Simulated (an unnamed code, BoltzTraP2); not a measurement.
# KBr: band edges, effective masses and transport

How do electrons and holes move in KBr? Find the band edges, their curvature and the transport coefficients against doping.

Method: DFT LDA, scalar-relativistic, plane waves, PAW, in the unnamed code.

## (1) Set-up

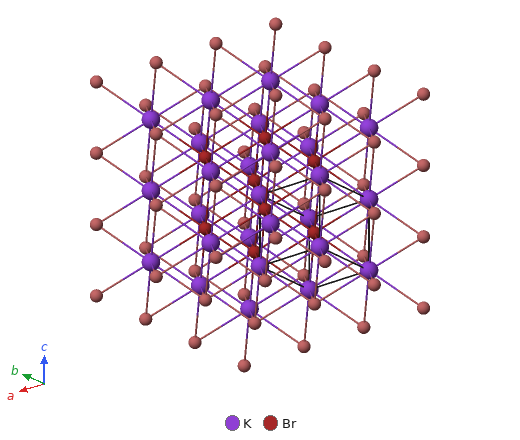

The cell as given, from a free direction (potassium purple, bromine red). 2×2×2 cells are drawn. Some periodic images of atoms are drawn too.

As a file:

```cif
data_structure
_symmetry_space_group_name_H-M 'Pm-3m'
_symmetry_Int_Tables_number 221
_cell_length_a 4.0435
_cell_length_b 4.0435
_cell_length_c 4.0435
_cell_angle_alpha 90.000
_cell_angle_beta 90.000
_cell_angle_gamma 90.000
_cell_volume 66.11
loop_
_atom_site_label
_atom_site_type_symbol
_atom_site_symmetry_multiplicity
_atom_site_Wyckoff_symbol
_atom_site_fract_x
_atom_site_fract_y
_atom_site_fract_z
_atom_site_occupancy
K1 K 1 a 0.00000 0.00000 0.00000 1
Br1 Br 1 b 0.50000 0.50000 0.50000 1
```

## (2) A first look on a coarse mesh

A coarse mesh with broad smearing shows cheaply whether there is a gap and how far the cell is from rest. The later settings follow from it.

input.yaml

```yaml
crystal:
  lattice:
    - [4.043499, 0.0, 0.0]
    - [0.0, 4.043499, 0.0]
    - [0.0, 0.0, 4.043499]
  atoms:
    - { symbol: K, position: [0.0, 0.0, 0.0] }
    - { symbol: Br, position: [0.5, 0.5, 0.5] }
kpoints:
  mp_grid: { grid: [4, 4, 4] }
hamiltonian:
  xc: lda
scf:
  occupations: { method: gaussian, width: 0.1 }
output:
  forces: true
  stress: true
  eigenvalues: true
```

Launch:

```console
$ dft run input.yaml --threads 2 --pin off --max-ram 5120MiB --backend cpu --events-out ev --progress --plain --runs-dir out
```

Numbers of over 12 decimals in the logs are rounded to 6 here.

The program printed:

```text
Engine: dft, x86_64-unknown-linux-gnu
Pseudopotentials: kind: paw
Pseudopotential: K, paw, valence charge 9, recommended cutoff 420 eV (normal), K.paw
Pseudopotential: Br, paw, valence charge 7, recommended cutoff 420 eV (normal), Br.paw
Functional definition: SPW92
  exchange = slater_x
  correlation = pw_c
Crystal: 2 atoms, lattice volume = 66.111 Å³
Basis set: ecut = 420 eV, 1309 PW (Γ)
Bands: 12, of which v1, the nominal top of the filled ones, is band 8 counted from 1 (7 counted from 0)
Symmetry: 48 space group operations
Space group: Pm-3m (ITA 221), of the structure as read, at distance tolerance 4.0e-5 Å
k-points: 10 of 64
Non-local potential: K, projectors of the file, l = 0: 3, l = 1: 2, l = 2: 2
Non-local potential: Br, projectors of the file, l = 0: 2, l = 1: 2, l = 2: 2
PAW form: soft (Blöchl's): semilocal exchange-correlation on the pseudo side does not see the compensation charge
PAW frozen core: K, regenerated for the run's functional, and the local potential with it (the file was generated under x = pbe(κ = 0.804, μ = 0.219515), c = pbe(β = 0.066725))
PAW frozen core: Br, regenerated for the run's functional, and the local potential with it (the file was generated under x = pbe(κ = 0.804, μ = 0.219515), c = pbe(β = 0.066725))
PAW one-centre angular grid: K, 110 points (default); XC on 64 Gauss nodes
PAW one-centre angular grid: Br, 110 points (default); XC on 64 Gauss nodes
Initial density: superposition of atomic densities (neutral atoms: chi_scale 0, normalization atom), corrected by the library's trained network
Initial wavefunctions: pseudopotential atomic-orbital guess
Functional: x = slater, c = lda
SCF iter   1: F=—  HF=-4193.479809 eV  |F-HF|=—  |Δ(HF+E_count)|=         —  Δρ=4.85e-3  dr2=1.02e-2  ethr=1.77e-3  ⟨swp⟩=6.0  Hψ=762  notcnv=0
preconditioner: auto → none  [insulator: Δε(μ)=3.420 eV  Ē_g=14.355 eV  σ=0.100 eV  W_gap=1.00  n_scr=6 (ndim 8)  ℏωp=17.1 eV  f_vac=0.009  D(μ)=0.00/eV (n_scr^D=0)  ε∞_Penn≈2.4]
SCF iter   2: F=—  HF=-4193.476919 eV  |F-HF|=—  |Δ(HF+E_count)|=   2.89e-3  Δρ=2.39e-3  dr2=1.79e-3  ethr=6.38e-5  ⟨swp⟩=2.0  Hψ=262  notcnv=0
SCF iter   3: F=—  HF=-4193.476492 eV  |F-HF|=—  |Δ(HF+E_count)|=   4.26e-4  Δρ=2.24e-4  dr2=3.68e-5  ethr=1.12e-5  ⟨swp⟩=1.0  Hψ=120  notcnv=0
SCF iter   4: F=—  HF=-4193.476485 eV  |F-HF|=—  |Δ(HF+E_count)|=   7.66e-6  Δρ=4.28e-5  dr2=1.16e-6  ethr=2.30e-7  ⟨swp⟩=2.0  Hψ=154  notcnv=0
iter 5 did not close the SCF: its close was put off for the readings that it lacked (scf_convergence_deferred on its scf_iter line)
SCF iter   5: F=-4193.476484 eV  HF=-4193.476484 eV  |F-HF|=2.76e-10  |Δ(HF+E_count)|=   3.32e-7  Δρ=1.60e-5  dr2=3.67e-8  ethr=7.26e-9  ⟨swp⟩=2.0  Hψ=190  notcnv=0
SCF iter   6: F=-4193.476484 eV  HF=-4193.476484 eV  |F-HF|=7.88e-10  |Δ(HF+E_count)|=   1.01e-9  Δρ=2.42e-6  dr2=1.85e-9  ethr=2.29e-10  ⟨swp⟩=3.6  Hψ=561  notcnv=0
SCF 1 converged in 6 iterations: F = -4193.476484 eV  dr2 = 1.85e-9
  greatest PAW one-centre occupation: 0.985 electrons in one spin orbital (limit 2), on the K atom at site 0 (counted from 0), in its partial waves of l = 0
SCF converged after 6 iterations
Free energy (F): -4193.476484 eV
Harris-Foulkes:  -4193.476484 eV  (|F-HF|=7.88e-10)
Internal energy: -4193.476484 eV  (E = F + TS)
E sigma→0 (E₀):  -4193.476484 eV
Fermi energy:    3.749523 eV
--- Per-component energies (eV) ---
  E_band       = -127.380381
  E_kinetic    = 387.146402
  E_local      = -777.022695  (includes V_loc(G=0)·N_el)
  E_nonlocal   = 86.912401
  E_hartree    = 243.366184
  E_xc         = -394.406034
  E_vxc        = -268.649769  (∫ρ·V_xc dr)
  E_paw        = -2903.249648  (= ΣΔE_a)
  E_vpaw       = -42.499761  (= ΣTr[D̂ρ^β])
  E_aug_tail   = -0.000003  (compensation charges beyond the density's cutoff)
  E_ewald      = -836.687102
  E_core_change = 0.464011  (= ΣΔE_core)
  E_smearing   = -0.000000  (= −TS)
  E_closure    = 0.000000  (closes the sum)
  Σ components = -4193.476484   (vs F -4193.476484, Δ=0.00e0)
--- Forces (eV/Å), atoms counted from 1 ---
  atom   1  K     -0.00000000    -0.00000000     0.00000000
  atom   2  Br    -0.00000000    -0.00000000     0.00000000
  max |Σ_I F_I| component: 9.12e-31 eV/Å
--- Stress (GPa, compression-positive) ---
       -2.602221      -0.000000       0.000000
       -0.000000      -2.602221       0.000000
        0.000000       0.000000      -2.602221
  P = ⅓ Tr σ = -2.6022 GPa (-26.022 kbar)
--- Band table (eV; the first three rows and the last of 10) ---
  k-point 0: bands = [... 4 lower, -9.9341, 1.7455, 1.7455, 1.7455, 5.4817, 7.5998, 7.5998, 11.4850]
  k-point 1: bands = [... 4 lower, -9.8614, 0.7176, 1.7583, 1.7583, 6.7041, 8.0643, 8.7044, 11.3492]
  k-point 2: bands = [... 4 lower, -9.7840, -0.0078, 1.7702, 1.7702, 8.1513, 8.9088, 9.3625, 10.7254]
  k-point 9: bands = [... 4 lower, -10.0514, 0.5508, 0.5508, 0.5508, 9.1140, 9.1140, 9.1140, 11.1779]
```

Run time: 0.32 s. Hardware: 2 threads of Intel Xeon Platinum 8488C (Sapphire Rapids), shared host; peak memory 0.33 GiB; 0.53 s of CPU time.

Reading the cycles: dr2 is the Hartree energy of the density residual (eV), the measure of convergence; HF is the Harris–Foulkes estimate of the energy, which meets the free energy F at convergence.

A gap read on the k-mesh alone can miss the band edges.

Numbers from this step:

| Quantity | Value |
| --- | --- |
| free energy | -4193.4765 eV |
| pressure | -2.602 GPa |
| energy per atom | -2096.7382 eV |
| volume per atom | 33.06 Å³ |
| VBM k | 0, -0.5, -0.5 |
| CBM k | 0, 0, 0 |
| gap on the ground-state mesh | 3.468 eV |
| direct gap on the ground-state mesh | 3.736 eV |

The cell starts stretched (-2.6 GPa), and the mesh shows a gap of 3.47 eV.

## (3) Relaxing the structure

Band edges move by tens of meV for each per cent of volume, so cell and ions are relaxed before anything is read from the bands.

input.yaml, the sections that differ from step 2:

```yaml
kpoints:
  mp_grid: { grid: [6, 6, 6] }
scf:
  occupations: { method: gaussian, width: 0.02 }
relax:
  adjacent_minimum: "off"
  f_tol: 0.005
  max_steps: 80
  cell: { stress_tol: 0.05 }
# crystal, hamiltonian, output: as in step 2
```

The program printed:

```text
[...]
Crystal: 2 atoms, lattice volume = 66.111 Å³
Basis set: ecut = 420 eV, 1309 PW (Γ)
Bands: 12, of which v1, the nominal top of the filled ones, is band 8 counted from 1 (7 counted from 0)
Symmetry: 48 space group operations
[...]
k-points: 20 of 216
[...]
SCF iter   1: F=—  HF=-4193.484726 eV  |F-HF|=—  |Δ(HF+E_count)|=         —  Δρ=4.90e-3  dr2=1.10e-2  ethr=1.77e-3  ⟨swp⟩=7.0  Hψ=1641  notcnv=0
[...]
SCF iter   6: F=-4193.481341 eV  HF=-4193.481341 eV  |F-HF|=1.19e-9  |Δ(HF+E_count)|=   5.03e-9  Δρ=2.22e-6  dr2=1.98e-9  ethr=2.40e-10  ⟨swp⟩=3.2  Hψ=1011  notcnv=0
SCF 1 converged in 6 iterations: F = -4193.481341 eV  dr2 = 1.98e-9
[...]
relax step   1: F+E_penalty+E_count = -4193.48134124 eV  Δ(F+E_penalty+E_count) = +0.000e0 eV  max|allowed force component| = 2.925e-30 eV/Å  Δτ_max = 0.0000 Å  P = -2.641 GPa  Ω = 66.111 Å³  (6 SCF iters, dr2 threshold 1.00e-7 eV, accepted)
Crystal: 2 atoms, lattice volume = 61.838 Å³
Basis set: ecut = 420 eV, 1213 PW (Γ)
[...]
iter 1 solved again at ethr=1.78e-5 eV; its pass at ethr=3.10e-3 eV (dr2=2.86e-3 eV) is discarded
[...]
SCF iter   5: F=-4193.542443 eV  HF=-4193.542443 eV  |F-HF|=7.78e-9  |Δ(HF+E_count)|=   2.67e-9  Δρ=7.32e-6  dr2=1.57e-8  ethr=1.25e-9  ⟨swp⟩=6.8  Hψ=1245  notcnv=0
SCF 2 converged in 5 iterations: F = -4193.542443 eV  dr2 = 1.57e-8
relax step   2: F+E_penalty+E_count = -4193.54244308 eV  Δ(F+E_penalty+E_count) = -6.110e-2 eV  max|allowed force component| = 8.012e-31 eV/Å  Δτ_max = 0.0000 Å  P = -1.847 GPa  Ω = 61.838 Å³  energy of the carried Pulay correction = +4.140e-4 eV  (5 SCF iters, dr2 threshold 2.00e-7 eV, accepted)
Crystal: 2 atoms, lattice volume = 53.773 Å³
Basis set: ecut = 420 eV, 1021 PW (Γ)
[...]
SCF iter   5: F=-4193.571596 eV  HF=-4193.571596 eV  |F-HF|=2.12e-8  |Δ(HF+E_count)|=   1.76e-7  Δρ=1.47e-5  dr2=4.69e-8  ethr=1.25e-9  ⟨swp⟩=7.2  Hψ=1314  notcnv=0
SCF 3 converged in 5 iterations: F = -4193.571596 eV  dr2 = 4.69e-8
relax step   3: F+E_penalty+E_count = -4193.57159649 eV  Δ(F+E_penalty+E_count) = -2.915e-2 eV  max|allowed force component| = 1.403e-30 eV/Å  Δτ_max = 0.0000 Å  P = +1.147 GPa  Ω = 53.773 Å³  energy of the carried Pulay correction = +1.276e-3 eV  (5 SCF iters, dr2 threshold 2.00e-7 eV, accepted)
[...]
relax step   4: F+E_penalty+E_count = -4193.57936659 eV  Δ(F+E_penalty+E_count) = -7.770e-3 eV  max|allowed force component| = 1.906e-30 eV/Å  Δτ_max = 0.0000 Å  P = -0.028 GPa  Ω = 56.182 Å³  energy of the carried Pulay correction = +1.007e-3 eV  (4 SCF iters, dr2 threshold 2.00e-7 eV, accepted)
[...]
SCF iter   5: F=-4193.578372 eV  HF=-4193.578372 eV  |F-HF|=8.19e-12  |Δ(HF+E_count)|=  2.36e-11  Δρ=2.36e-7  dr2=1.61e-11  ethr=1.00e-12  ⟨swp⟩=6.3  Hψ=1114  notcnv=0
SCF 5 converged in 5 iterations: F = -4193.578372 eV  dr2 = 1.61e-11
relax step   5: F+E_penalty+E_count = -4193.57837194 eV  Δ(F+E_penalty+E_count) = +9.946e-4 eV  max|allowed force component| = 2.662e-30 eV/Å  Δτ_max = 0.0000 Å  P = -0.030 GPa  Ω = 56.182 Å³  stress off target by 3.05e-2 GPa  SCF on the basis re-selected at this cell (its energy is not comparable with the rows above)  (5 SCF iters)
basis re-selected at this cell: Δ(F+E_penalty+E_count) = +9.946e-4 eV, ΔP = -0.003 GPa vs the last step (what re-selecting the basis moved, of the pressure what is left beyond the Pulay correction that the steps carried, after the strain that the cell walked since its last selection, with what the two solves' SCF thresholds leave and, on support functions, any second-order correction that the steps lacked; it is no measure of the basis error at this ecutwfc). The dense FFT grid was sized anew with the basis: this SCF ran on 27×27×27 points, the steps before it on 30×30×30, so part of this shift can come from that change (see relax.cell in the input reference). [rest of the remark cut]
SCF converged after 5 iterations
Free energy (F): -4193.578372 eV
[...]
Internal energy: -4193.578372 eV  (E = F + TS)
E sigma→0 (E₀):  -4193.578372 eV
Fermi energy:    5.450724 eV
[...]
--- Stress (GPa, compression-positive) ---
       -0.030472      -0.000000       0.000000
       -0.000000      -0.030472       0.000000
        0.000000       0.000000      -0.030472
  P = ⅓ Tr σ = -0.0305 GPa (-0.305 kbar)
--- Band table (eV; the first three rows and the last of 20) ---
  k-point 0: bands = [... 4 lower, -8.3187, 3.1164, 3.1164, 3.1164, 7.4627, 8.7637, 8.7637, 13.2275]
  k-point 1: bands = [... 4 lower, -8.2745, 2.3727, 3.1119, 3.1119, 8.1752, 9.0033, 9.5428, 13.1469]
  k-point 2: bands = [... 4 lower, -8.1728, 1.3073, 3.1012, 3.1012, 9.4181, 9.6739, 11.0857, 13.1637]
  k-point 19: bands = [... 4 lower, -8.5095, 1.4995, 1.4995, 1.4995, 10.9110, 10.9110, 10.9110, 13.2953]
--- Relaxed structure (4 steps of the walk, 4 accepted, 1 SCFs on fresh bases) ---
  F+E_penalty+E_count = -4193.57837194 eV   max|allowed force component| = 2.662e-30 eV/Å   (the final SCF, on the basis selected at the relaxed cell)
  cell:  # Å, volume = 56.1824 Å³
    - [3.830012, 0, 0]
    - [0, 3.830012, 0]
    - [0, 0, 3.830012]
  atoms:
    - { symbol: K, position: [0, 0, 0] }
    - { symbol: Br, position: [0.500000, 0.500000, 0.500000] }
```

Run time: 2.1 s. Hardware: 2 threads; peak memory 0.37 GiB; 3.8 s of CPU time.

The steps of the relaxation:

```csv
step,energy less that of the first step (eV),largest force component (eV/Å),pressure (GPa),volume (Å³)
1,0.0000,0.0000,-2.64,66.11
2,-0.0611,0.0000,-1.85,61.84
3,-0.0903,0.0000,1.15,53.77
4,-0.0980,0.0000,-0.03,56.18
5*,-0.0970,0.0000,-0.03,56.18
```

Relaxation steps marked * repeat the geometry before them on a plane-wave basis chosen anew for their cell, so energy and pressure can jump there.

Forces are held to the 48 operations that the run works with; a distortion that breaks them can't arise in this run.

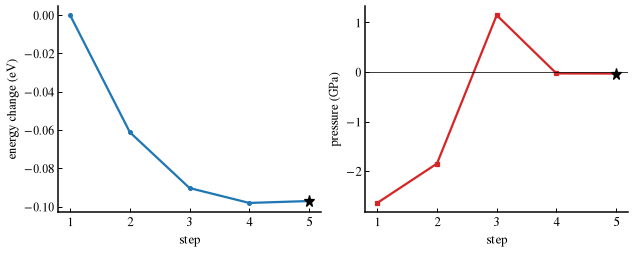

Energy and pressure along the relaxation. Stars mark steps on a basis chosen anew.

```
conventional cell, symmetrised  before  after   change
                         a (Å)   4.043  3.830   -5.3 %
                         b (Å)   4.043  3.830   -5.3 %
                         c (Å)   4.043  3.830   -5.3 %
              volume (Å³/atom)   33.06  28.09  -15.0 %
```

Final coordinates:

```
K Br
1.0
     3.83001    0.00000    0.00000
     0.00000    3.83001    0.00000
     0.00000    0.00000    3.83001
K Br
1 1
Direct
  0.00000 0.00000 0.00000
  0.50000 0.50000 0.50000
```

Numbers from this step:

- free energy: -4193.5784 eV
- pressure: -0.03047 GPa
- energy per atom: -2096.7892 eV
- volume per atom: 28.09 Å³
- gap on the ground-state mesh: 4.024 eV
- direct gap on the ground-state mesh: 4.346 eV

The relaxation ends with a pressure of -0.03 GPa.

## (4) Relaxation

This relaxation starts from the cell in which the run before ended, with a plane-wave basis chosen for that cell.

input.yaml, the sections that differ from step 3:

```yaml
crystal:
  lattice:
    - [3.8300122188, 0.0, 0.0]
    - [0.0, 3.8300122188, 0.0]
    - [0.0, 0.0, 3.8300122188]
  atoms:
    - { symbol: K, position: [0.0, 0.0, 0.0] }
    - { symbol: Br, position: [0.5, 0.5, 0.5] }
output:
  forces: true
  stress: true
  eigenvalues: true
  write_density: true
  write_potential: true
  elf: true
  volumetric_format: npy
# kpoints, hamiltonian, scf, relax: as in step 3
```

The program printed:

```text
[...]
Crystal: 2 atoms, lattice volume = 56.182 Å³
Basis set: ecut = 420 eV, 1045 PW (Γ)
Bands: 12, of which v1, the nominal top of the filled ones, is band 8 counted from 1 (7 counted from 0)
Symmetry: 48 space group operations
[...]
k-points: 20 of 216
[...]
k-point 19: bands = [... 4 lower, -8.5095, 1.4995, 1.4995, 1.4995, 10.9110, 10.9110, 10.9110, 13.2953]
--- Relaxed structure (1 steps of the walk, 1 accepted, 1 SCFs on fresh bases) ---
[...]
cell:  # Å, volume = 56.1824 Å³
    - [3.8300122188, 0.0, 0.0]
    - [0.0, 3.8300122188, 0.0]
    - [0.0, 0.0, 3.8300122188]
  atoms:
    - { symbol: K, position: [0.0, 0.0, 0.0] }
    - { symbol: Br, position: [0.5, 0.5, 0.5] }
[key lines of the parts left out:]
SCF converged after 4 iterations
Free energy (F): -4193.578372 eV
Fermi energy:    5.450722 eV
P = ⅓ Tr σ = -0.0305 GPa (-0.305 kbar)
```

It took 0.87 s on 2 threads; peak memory 0.36 GiB; 1.6 s of CPU time.

Little changed from the start: no atom moved by 0.005 Å and no cell edge by 0.1 %.

This step gave:

* pressure: -0.03048 GPa

## (5) Tight relaxation

The runs that follow take small differences, which need a base closer to rest than an ordinary relaxation gives.

input.yaml, the sections that differ from step 4:

```yaml
scf:
  occupations: { method: fixed }
output:
  forces: true
  stress: true
  eigenvalues: true
relax:
  adjacent_minimum: "off"
  f_tol: 0.001
  max_steps: 60
  cell: { stress_tol: 0.01 }
# crystal, kpoints, hamiltonian: as in step 4
```

The program printed:

```text
[...]
Crystal: 2 atoms, lattice volume = 56.182 Å³
Basis set: ecut = 420 eV, 1045 PW (Γ)
Bands: 12, of which v1, the nominal top of the filled ones, is band 8 counted from 1 (7 counted from 0)
Symmetry: 48 space group operations
[...]
k-points: 20 of 216
[...]
k-point 2: bands = [... 4 lower, -8.1591, 1.3158, 3.1127, 3.1127, 9.4359, 9.6845, 11.1019, 13.1788]
  k-point 19: bands = [... 4 lower, -8.4969, 1.5076, 1.5076, 1.5076, 10.9263, 10.9263, 10.9263, 13.3131]
--- Relaxed structure (3 steps of the walk, 3 accepted, 1 SCFs on fresh bases) ---
[...]
cell:  # Å, volume = 56.1114 Å³
    - [3.828397, 0, 0]
    - [0, 3.828397, 0]
    - [0, 0, 3.828397]
  atoms:
    - { symbol: K, position: [0, 0, 0] }
    - { symbol: Br, position: [0.5, 0.5, 0.5] }
[key lines of the parts left out:]
SCF converged after 4 iterations
Free energy (F): -4193.578382 eV
Fermi energy:    3.450943 eV
P = ⅓ Tr σ = -0.0000 GPa (-0.000 kbar)
```

Run time: 1.5 s. Hardware: 2 threads; peak memory 0.35 GiB.

Little changed from the start: no atom moved by 0.005 Å and no cell edge by 0.1 %.

This step gave:

```yaml
pressure: -2.34e-5 GPa
volume_per_atom: 28.06 Å³
gap_on_the_ground_state_mesh: 4.029 eV
direct_gap_on_the_ground_state_mesh: 4.352 eV
```

## (6) Bands over the whole zone

Transport needs the bands over the whole zone. They are solved at fixed density on 18×18×18 points, with empty bands.

input.yaml

```yaml
crystal:
  lattice:
    - [3.828396628, 0.0, 0.0]
    - [0.0, 3.828396628, 0.0]
    - [0.0, 0.0, 3.828396628]
  atoms:
    - { symbol: K, position: [0.0, 0.0, 0.0] }
    - { symbol: Br, position: [0.5, 0.5, 0.5] }
kpoints:
  mp_grid: { grid: [6, 6, 6] }
  band_path:
    path:
      - [[0.0, 0.0, 0.0], [0.0, 0.5, 0.0], [0.5, 0.5, 0.0], [0.0, 0.0, 0.0], [0.5, 0.5, 0.5], [0.0, 0.5, 0.0]]
      - [[0.5, 0.5, 0.5], [0.5, 0.5, 0.0]]
    npoints: 8
hamiltonian:
  xc: lda
scf:
  occupations: { method: gaussian, width: 0.01 }
  n_extra_bands: 8
output:
  eigenvalues: true
  boltztrap: { nscf_kmesh: [18, 18, 18] }
checkpoint:
  read: start.run
  write: ck
  compress: false
  write_wavefunctions: false
  write_every: 100000
```

The program printed:

```text
[...]
Crystal: 2 atoms, lattice volume = 56.111 Å³
Basis set: ecut = 420 eV, 1045 PW (Γ)
Bands: 16, of which v1, the nominal top of the filled ones, is band 8 counted from 1 (7 counted from 0)
Symmetry: 48 space group operations
[...]
k-points: 20 of 216
[...]
SCF iter   2: F=-4193.578382 eV  HF=-4193.578382 eV  |F-HF|=7.28e-11  |Δ(HF+E_count)|=   2.45e-7  Δρ=7.45e-7  dr2=1.03e-10  ethr=1.35e-12  ⟨swp⟩=6.5  Hψ=1419  notcnv=0
SCF 1 converged in 2 iterations: F = -4193.578382 eV  dr2 = 1.03e-10
[...]
NSCF: frozen V_eff on 50 k-points
[...]
SCF converged after 2 iterations
Free energy (F): -4193.578382 eV
[...]
Internal energy: -4193.578382 eV  (E = F + TS)
E sigma→0 (E₀):  -4193.578382 eV
Fermi energy:    5.465495 eV
[...]
--- Band table (eV; the first three rows and the last of 20) ---
  k-point 0: bands = [... 4 lower, -8.3054, 3.1283, 3.1283, 3.1283, 7.4800, 8.7733, 8.7733, 13.2420, ... 4 higher]
  k-point 1: bands = [... 4 lower, -8.2610, 2.3832, 3.1237, 3.1237, 8.1928, 9.0132, 9.5545, 13.1614, ... 4 higher]
  k-point 2: bands = [... 4 lower, -8.1591, 1.3158, 3.1127, 3.1127, 9.4359, 9.6845, 11.1019, 13.1788, ... 4 higher]
  k-point 19: bands = [... 4 lower, -8.4969, 1.5076, 1.5076, 1.5076, 10.9263, 10.9263, 10.9263, 13.3131, ... 4 higher]
```

It took 2.4 s on 2 threads; peak memory 0.39 GiB; 4.5 s of CPU time.

The electronic bands at the labelled points (eV, zero at the Fermi level of the run; v1 is the highest filled band, c1 the lowest empty one):

```
    point     v3     v2     v1    c1    c2    c3    c4
        Γ  -2.34  -2.34  -2.34  2.02  3.31  3.31  7.78
        X  -4.58  -2.36  -2.36  4.79  4.84  6.24  6.70
        M  -3.77  -3.77  -2.02  2.88  4.34  5.88  5.88
        Γ  -2.34  -2.34  -2.34  2.02  3.31  3.31  7.78
        R  -3.96  -3.96  -3.96  5.46  5.46  5.46  7.85
        X  -4.58  -2.36  -2.36  4.79  4.84  6.24  6.70
jump to R  -3.96  -3.96  -3.96  5.46  5.46  5.46  7.85
        M  -3.77  -3.77  -2.02  2.88  4.34  5.88  5.88
```

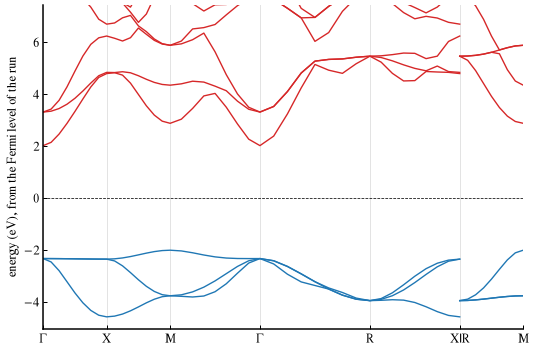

Electronic bands along the path; lines of filled and empty bands in two colours.

On this path the gap is indirect, 4.03 eV, with the valence top at M and the conduction bottom at Γ. The least direct gap is 4.35 eV.

[end of part 1 of 3]

[Launcher and loader lines and one remark on files are left out of these logs.]

[Logs are printed without paths, hosts, clocks, repeated set-up lines and the standing remarks that a program may print on its own settings, such as how far it seeks lower states.]

[Hosts, paths, dates, database ids (printed as entryN), source tags and the programs' standing remarks are cut or masked in the printed files.]
